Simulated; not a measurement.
## Geometry relaxation, with input and output: InP (part 1 of 2)

The run: geometry relaxation of InP (Fm-3m, 2 atoms in the cell). Method and program: DFT PBE, scalar-relativistic, plane waves, PAW, PAW set soft_1, no spin polarisation.

The structure derives from an entry of the Crystallography Open Database. Figures and captions count atoms from 1; the log counts them from 0 in places.

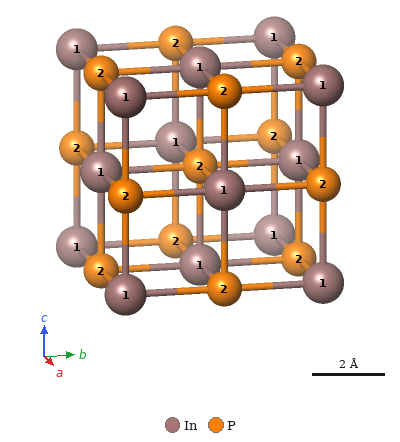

Fig. 1: The starting structure (ball-and-stick view of the cell 4 times as large as that of the calculation, set on its symmetry axes, seen slightly off an axis; atoms are numbered from 1 in the order of the input).

## Input file
```yaml
crystal:
  lattice:
    - [0.0, 2.855, 2.855]
    - [2.855, 0.0, 2.855]
    - [2.855, 2.855, 0.0]
  atoms:
    - { symbol: In, position: [0.0, 0.0, 0.0] }
    - { symbol: P, position: [0.5, 0.5, 0.5] }
basis:
  ecutwfc: 420
kpoints:
  mp_grid: { grid: [12, 12, 12] }
hamiltonian:
  xc: pbe
  pseudopotentials: { kind: paw, paw: { folder: soft_1 } }
scf:
  occupations: { method: gaussian, width: 0.1 }
output:
  forces: true
  stress: true
  eigenvalues: true
  write_density: true
  write_potential: true
  elf: true
  volumetric_format: npy
relax:
  adjacent_minimum: "off"
  f_tol: 0.005
  max_steps: 80
  cell: { stress_tol: 0.05 }
```

Launch command:
```bash
dft run input.yaml --threads 1 --pin off --max-ram 2048MiB --backend cpu --events-out ev --progress --plain --runs-dir out
```

## Log
```
Engine: dft, aarch64-unknown-linux-gnu
Pseudopotentials: kind: paw
Pseudopotential: In, paw, valence charge 13, recommended cutoff 420 eV (normal), [file]
Pseudopotential: P, paw, valence charge 5, recommended cutoff 420 eV (normal), [file]
Functional definition: PBE
  parameter kappa = 0.804
  parameter beta = 0.06672455060314922
  exchange = pbe_x(kappa = kappa, mu = beta*pi^2/3)
  correlation = pbe_c(beta = beta)
Crystal: 2 atoms, lattice volume = 46.542 Å³
Basis set: ecut = 420 eV, 941 PW (Γ), exchange–correlation on 54×54×54 points (8 copies of the dense FFT grid, shifted against one another)
Bands: 13, of which v1, the nominal top of the filled ones, is band 9 counted from 1 (8 counted from 0)
Symmetry: 48 space group operations
Space group: Fm-3m (ITA 225), of the structure as read, at distance tolerance 3.6e-5 Å
k-points: 72 of 1728
Non-local potential: In, projectors of the file, l = 0: 2, l = 1: 2, l = 2: 2, l = 3: 1
Non-local potential: P, projectors of the file, l = 0: 2, l = 1: 2, l = 2: 1
PAW form: soft (Blöchl's): semilocal exchange-correlation on the pseudo side does not see the compensation charge
PAW one-centre angular grid: In, 590 points (default); XC on 64 Gauss nodes
PAW one-centre angular grid: P, 110 points (default); XC on 64 Gauss nodes
Initial density: superposition of atomic densities (chi_scale 0.1, normalization cell, long waves kept (reshape's long-wave potential 0.00 eV rms))
Initial wavefunctions: pseudopotential atomic-orbital guess
Functional: x = pbe(κ = 0.804, μ = 0.2195149727645171), c = pbe(β = 0.06672455060314922)
SCF iter   1: F=—  HF=-6353.624149 eV  |F-HF|=—  |Δ(HF+E_count)|=         —  Δρ=2.54e-2  dr2=4.66e-1  ethr=3.10e-3  ⟨swp⟩=6.1  Hψ=6143  notcnv=0
preconditioner: auto → Kerker (q_TF=auto, 2.329 Å⁻¹)  [metal: Δε(μ)=0.011 eV  Ē_g=13.996 eV  σ=0.100 eV  W_gap=0.06  n_scr=14 (ndim 8)  ℏωp=23.1 eV  f_vac=0.000  D(μ)=0.78/eV (n_scr^D=0)]
SCF iter   2: F=—  HF=-6353.529570 eV  |F-HF|=—  |Δ(HF+E_count)|=   9.46e-2  Δρ=1.49e-2  dr2=1.27e-1  ethr=2.59e-3  ⟨swp⟩=2.0  Hψ=1764  notcnv=0
SCF iter   3: F=—  HF=-6353.510186 eV  |F-HF|=—  |Δ(HF+E_count)|=   1.94e-2  Δρ=2.97e-3  dr2=3.68e-3  ethr=7.08e-4  ⟨swp⟩=2.2  Hψ=1398  notcnv=0
SCF iter   4: F=—  HF=-6353.511239 eV  |F-HF|=—  |Δ(HF+E_count)|=   1.05e-3  Δρ=4.81e-4  dr2=9.00e-5  ethr=2.05e-5  ⟨swp⟩=2.4  Hψ=1361  notcnv=0
SCF iter   5: F=—  HF=-6353.511347 eV  |F-HF|=—  |Δ(HF+E_count)|=   1.08e-4  Δρ=1.21e-4  dr2=7.15e-6  ethr=5.00e-7  ⟨swp⟩=3.0  Hψ=1617  notcnv=0
SCF iter   6: F=—  HF=-6353.511359 eV  |F-HF|=—  |Δ(HF+E_count)|=   1.22e-5  Δρ=3.68e-5  dr2=9.98e-7  ethr=3.97e-8  ⟨swp⟩=2.9  Hψ=1577  notcnv=0
SCF iter   7: F=-6353.511360 eV  HF=-6353.511360 eV  |F-HF|=5.00e-9  |Δ(HF+E_count)|=   7.21e-7  Δρ=7.35e-6  dr2=1.79e-8  ethr=5.56e-10  ⟨swp⟩=9.7  Hψ=7833  notcnv=0
SCF 1 converged in 7 iterations: F = -6353.511360 eV  dr2 = 1.79e-8
  greatest PAW one-centre occupation: 0.983 electrons in one spin orbital (limit 2), on the In atom at site 0 (counted from 0), in its partial waves of l = 2
relax step   1: F+E_penalty+E_count = -6353.51136003 eV  Δ(F+E_penalty+E_count) = +0.000e0 eV  max|allowed force component| = 2.966e-30 eV/Å  Δτ_max = 0.0000 Å  P = -5.391 GPa  Ω = 46.542 Å³  (7 SCF iters, dr2 threshold 1.00e-7 eV, accepted)
Crystal: 2 atoms, lattice volume = 40.225 Å³
Basis set: ecut = 420 eV, 749 PW (Γ), exchange–correlation on 54×54×54 points (8 copies of the dense FFT grid, shifted against one another)
Initial density: handed on by an earlier stage of this run
Initial wavefunctions: those handed on with the density
iter 1 solved again at ethr=1.66e-4 eV; its pass at ethr=3.10e-3 eV (dr2=2.99e-2 eV) is discarded
SCF iter   1: F=—  HF=-6353.566845 eV  |F-HF|=—  |Δ(HF+E_count)|=         —  Δρ=6.48e-3  dr2=2.96e-2  ethr=1.66e-4  ⟨swp⟩=1.5  Hψ=7457  notcnv=0
preconditioner: auto → none  [insulator: Δε(μ)=0.105 eV  Ē_g=14.938 eV  σ=0.100 eV  W_gap=0.51  n_scr=14 (ndim 8)  ℏωp=24.8 eV  f_vac=0.000  D(μ)=0.66/eV (n_scr^D=0)  ε∞_Penn≈3.8]
SCF iter   2: F=—  HF=-6353.558687 eV  |F-HF|=—  |Δ(HF+E_count)|=   8.16e-3  Δρ=2.32e-3  dr2=1.90e-3  ethr=1.64e-4  ⟨swp⟩=2.0  Hψ=1481  notcnv=0
SCF iter   3: F=—  HF=-6353.558424 eV  |F-HF|=—  |Δ(HF+E_count)|=   2.63e-4  Δρ=9.94e-4  dr2=2.76e-4  ethr=1.06e-5  ⟨swp⟩=2.9  Hψ=1585  notcnv=0
SCF iter   4: F=—  HF=-6353.558515 eV  |F-HF|=—  |Δ(HF+E_count)|=   9.13e-5  Δρ=3.08e-4  dr2=2.62e-5  ethr=1.53e-6  ⟨swp⟩=2.0  Hψ=1088  notcnv=0
SCF iter   5: F=—  HF=-6353.558515 eV  |F-HF|=—  |Δ(HF+E_count)|=   2.54e-7  Δρ=2.63e-5  dr2=2.22e-7  ethr=1.45e-7  ⟨swp⟩=2.7  Hψ=1684  notcnv=0
SCF iter   6: F=-6353.558515 eV  HF=-6353.558515 eV  |F-HF|=6.17e-9  |Δ(HF+E_count)|=   2.66e-7  Δρ=5.28e-6  dr2=1.02e-8  ethr=1.11e-9  ⟨swp⟩=11.5  Hψ=6977  notcnv=0
SCF 2 converged in 6 iterations: F = -6353.558515 eV  dr2 = 1.02e-8
  greatest PAW one-centre occupation: 0.982 electrons in one spin orbital (limit 2), on the In atom at site 0 (counted from 0), in its partial waves of l = 2
relax step   2: F+E_penalty+E_count = -6353.55851507 eV  Δ(F+E_penalty+E_count) = -4.716e-2 eV  max|allowed force component| = 2.449e-30 eV/Å  Δτ_max = 0.0000 Å  P = +4.516 GPa  Ω = 40.225 Å³  energy of the carried Pulay correction = +8.599e-4 eV  (6 SCF iters, dr2 threshold 2.00e-7 eV, accepted)
Crystal: 2 atoms, lattice volume = 42.878 Å³
Basis set: ecut = 420 eV, 869 PW (Γ), exchange–correlation on 54×54×54 points (8 copies of the dense FFT grid, shifted against one another)
iter 1 solved again at ethr=4.22e-5 eV; its pass at ethr=3.10e-3 eV (dr2=7.59e-3 eV) is discarded
SCF iter   1: F=—  HF=-6353.588632 eV  |F-HF|=—  |Δ(HF+E_count)|=         —  Δρ=3.05e-3  dr2=7.42e-3  ethr=4.22e-5  ⟨swp⟩=1.9  Hψ=7226  notcnv=0
preconditioner: auto → Kerker (q_TF=auto, 2.361 Å⁻¹)  [metal: Δε(μ)=0.060 eV  Ē_g=14.743 eV  σ=0.100 eV  W_gap=0.33  n_scr=14 (ndim 8)  ℏωp=24.1 eV  f_vac=0.000  D(μ)=0.98/eV (n_scr^D=8)]
SCF iter   2: F=—  HF=-6353.587008 eV  |F-HF|=—  |Δ(HF+E_count)|=   1.62e-3  Δρ=1.65e-3  dr2=1.98e-3  ethr=4.12e-5  ⟨swp⟩=1.0  Hψ=939  notcnv=0
SCF iter   3: F=—  HF=-6353.586684 eV  |F-HF|=—  |Δ(HF+E_count)|=   3.24e-4  Δρ=3.35e-4  dr2=4.82e-5  ethr=1.10e-5  ⟨swp⟩=2.0  Hψ=1162  notcnv=0
SCF iter   4: F=—  HF=-6353.586716 eV  |F-HF|=—  |Δ(HF+E_count)|=   3.23e-5  Δρ=9.16e-5  dr2=4.63e-6  ethr=2.68e-7  ⟨swp⟩=2.1  Hψ=1207  notcnv=0
SCF iter   5: F=—  HF=-6353.586720 eV  |F-HF|=—  |Δ(HF+E_count)|=   4.18e-6  Δρ=2.64e-5  dr2=3.68e-7  ethr=2.57e-8  ⟨swp⟩=3.0  Hψ=1649  notcnv=0
SCF iter   6: F=-6353.586721 eV  HF=-6353.586721 eV  |F-HF|=9.53e-10  |Δ(HF+E_count)|=   3.16e-7  Δρ=5.21e-6  dr2=1.43e-8  ethr=1.11e-9  ⟨swp⟩=11.5  Hψ=6897  notcnv=0
SCF 3 converged in 6 iterations: F = -6353.586721 eV  dr2 = 1.43e-8
relax step   3: F+E_penalty+E_count = -6353.58672074 eV  Δ(F+E_penalty+E_count) = -2.821e-2 eV  max|allowed force component| = 6.705e-30 eV/Å  Δτ_max = 0.0000 Å  P = -0.741 GPa  Ω = 42.878 Å³  energy of the carried Pulay correction = +4.839e-4 eV  (6 SCF iters, dr2 threshold 2.00e-7 eV, accepted)
Crystal: 2 atoms, lattice volume = 42.483 Å³
iter 1 solved again at ethr=8.55e-7 eV; its pass at ethr=3.10e-3 eV (dr2=1.54e-4 eV) is discarded
SCF iter   1: F=—  HF=-6353.587834 eV  |F-HF|=—  |Δ(HF+E_count)|=         —  Δρ=4.28e-4  dr2=1.42e-4  ethr=8.55e-7  ⟨swp⟩=2.8  Hψ=6735  notcnv=0
preconditioner: auto → Kerker (q_TF=auto, 2.364 Å⁻¹)  [metal: Δε(μ)=0.082 eV  Ē_g=14.748 eV  σ=0.100 eV  W_gap=0.43  n_scr=14 (ndim 8)  ℏωp=24.2 eV  f_vac=0.000  D(μ)=0.91/eV (n_scr^D=8)]
SCF iter   2: F=—  HF=-6353.587796 eV  |F-HF|=—  |Δ(HF+E_count)|=   3.84e-5  Δρ=2.31e-4  dr2=3.70e-5  ethr=7.90e-7  ⟨swp⟩=1.1  Hψ=943  notcnv=0
SCF iter   3: F=—  HF=-6353.587789 eV  |F-HF|=—  |Δ(HF+E_count)|=   6.67e-6  Δρ=4.74e-5  dr2=1.03e-6  ethr=2.06e-7  ⟨swp⟩=2.0  Hψ=1120  notcnv=0
SCF iter   4: F=-6353.587790 eV  HF=-6353.587790 eV  |F-HF|=5.34e-8  |Δ(HF+E_count)|=   5.78e-7  Δρ=1.29e-5  dr2=8.87e-8  ethr=1.11e-9  ⟨swp⟩=11.9  Hψ=7441  notcnv=0
SCF 4 converged in 4 iterations: F = -6353.587790 eV  dr2 = 8.87e-8
relax step   4: F+E_penalty+E_count = -6353.58778986 eV  Δ(F+E_penalty+E_count) = -1.069e-3 eV  max|allowed force component| = 1.808e-30 eV/Å  Δτ_max = 0.0000 Å  P = -0.076 GPa  Ω = 42.483 Å³  energy of the carried Pulay correction = +5.385e-4 eV  (4 SCF iters, dr2 threshold 2.00e-7 eV, accepted)
Crystal: 2 atoms, lattice volume = 42.441 Å³
iter 1 solved again at ethr=1.16e-8 eV; its pass at ethr=3.10e-3 eV (dr2=2.09e-6 eV) is discarded
SCF iter   1: F=—  HF=-6353.587813 eV  |F-HF|=—  |Δ(HF+E_count)|=         —  Δρ=5.08e-5  dr2=1.85e-6  ethr=1.16e-8  ⟨swp⟩=2.6  Hψ=6638  notcnv=0
preconditioner: auto → Kerker (q_TF=auto, 2.365 Å⁻¹)  [metal: Δε(μ)=0.086 eV  Ē_g=14.757 eV  σ=0.100 eV  W_gap=0.45  n_scr=14 (ndim 8)  ℏωp=24.2 eV  f_vac=0.000  D(μ)=0.91/eV (n_scr^D=8)]
SCF iter   2: F=—  HF=-6353.587806 eV  |F-HF|=—  |Δ(HF+E_count)|=   6.94e-6  Δρ=2.97e-5  dr2=5.79e-7  ethr=1.03e-8  ⟨swp⟩=1.0  Hψ=937  notcnv=0
SCF iter   3: F=—  HF=-6353.587806 eV  |F-HF|=—  |Δ(HF+E_count)|=   3.01e-8  Δρ=7.28e-6  dr2=2.59e-8  ethr=3.21e-9  ⟨swp⟩=2.0  Hψ=1159  notcnv=0
SCF iter   4: F=-6353.587806 eV  HF=-6353.587806 eV  |F-HF|=2.21e-10  |Δ(HF+E_count)|=   2.46e-8  Δρ=1.44e-6  dr2=1.47e-9  ethr=8.02e-11  ⟨swp⟩=9.1  Hψ=6070  notcnv=0
SCF 5 converged in 4 iterations: F = -6353.587806 eV  dr2 = 1.47e-9
relax step   5: F+E_penalty+E_count = -6353.58780624 eV  Δ(F+E_penalty+E_count) = -1.639e-5 eV  max|allowed force component| = 2.564e-30 eV/Å  Δτ_max = 0.0000 Å  P = -0.003 GPa  Ω = 42.441 Å³  energy of the carried Pulay correction = +5.444e-4 eV  (4 SCF iters, dr2 threshold 1.44e-8 eV, accepted)
Initial wavefunctions: pseudopotential atomic-orbital guess (no wavefunctions were taken with the density)
iter 1 solved again at ethr=5.97e-7 eV; its pass at ethr=3.10e-3 eV (dr2=1.08e-4 eV) is discarded
SCF iter   1: F=—  HF=-6353.587322 eV  |F-HF|=—  |Δ(HF+E_count)|=         —  Δρ=9.78e-5  dr2=7.27e-7  ethr=5.97e-7  ⟨swp⟩=3.1  Hψ=8697  notcnv=0
preconditioner: auto → Kerker (q_TF=auto, 2.365 Å⁻¹)  [metal: Δε(μ)=0.087 eV  Ē_g=14.757 eV  σ=0.100 eV  W_gap=0.45  n_scr=14 (ndim 8)  ℏωp=24.2 eV  f_vac=0.000  D(μ)=0.91/eV (n_scr^D=8)]
SCF iter   2: F=—  HF=-6353.587316 eV  |F-HF|=—  |Δ(HF+E_count)|=   5.95e-6  Δρ=5.00e-5  dr2=2.12e-7  ethr=4.04e-9  ⟨swp⟩=2.1  Hψ=1462  notcnv=0
SCF iter   3: F=—  HF=-6353.587316 eV  |F-HF|=—  |Δ(HF+E_count)|=   1.75e-7  Δρ=1.24e-5  dr2=2.67e-8  ethr=1.18e-9  ⟨swp⟩=2.1  Hψ=1461  notcnv=0
SCF iter   4: F=—  HF=-6353.587316 eV  |F-HF|=—  |Δ(HF+E_count)|=   2.02e-9  Δρ=7.51e-7  dr2=1.83e-10  ethr=1.48e-10  ⟨swp⟩=2.9  Hψ=1616  notcnv=0
SCF iter   5: F=—  HF=-6353.587316 eV  |F-HF|=—  |Δ(HF+E_count)|=  2.46e-11  Δρ=2.56e-7  dr2=2.48e-11  ethr=1.00e-12  ⟨swp⟩=8.7  Hψ=5671  notcnv=0
SCF iter   6: F=-6353.587316 eV  HF=-6353.587316 eV  |F-HF|=1.82e-12  |Δ(HF+E_count)|=  4.55e-12  Δρ=4.51e-8  dr2=1.09e-12  ethr=1.00e-12  ⟨swp⟩=5.9  Hψ=3671  notcnv=0
SCF 6 converged in 6 iterations: F = -6353.587316 eV  dr2 = 1.09e-12
relax step   6: F+E_penalty+E_count = -6353.58731609 eV  Δ(F+E_penalty+E_count) = +4.902e-4 eV  max|allowed force component| = 2.038e-30 eV/Å  Δτ_max = 0.0000 Å  P = -0.008 GPa  Ω = 42.441 Å³  stress off target by 8.13e-3 GPa  SCF on the basis re-selected at this cell (its energy is not comparable with the rows above)  (6 SCF iters)
```

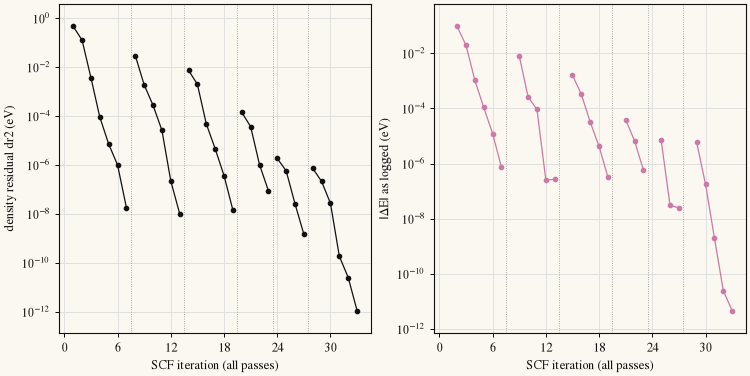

Fig. 2: Convergence of the self-consistent field: density residual dr2 and size of the energy change against the SCF iteration. The dotted lines part the SCF passes of the relaxation: geometry steps, rejected trials and re-solves on a re-selected basis. The 6 passes take 4 to 7 iterations each, 33 in all.

The PBE cell relaxation behind this (2 atoms in its input) needed 30 s on one thread of Arm Neoverse N1, with a peak memory of 0.34 GiB. The host was shared, and the program was a development build.
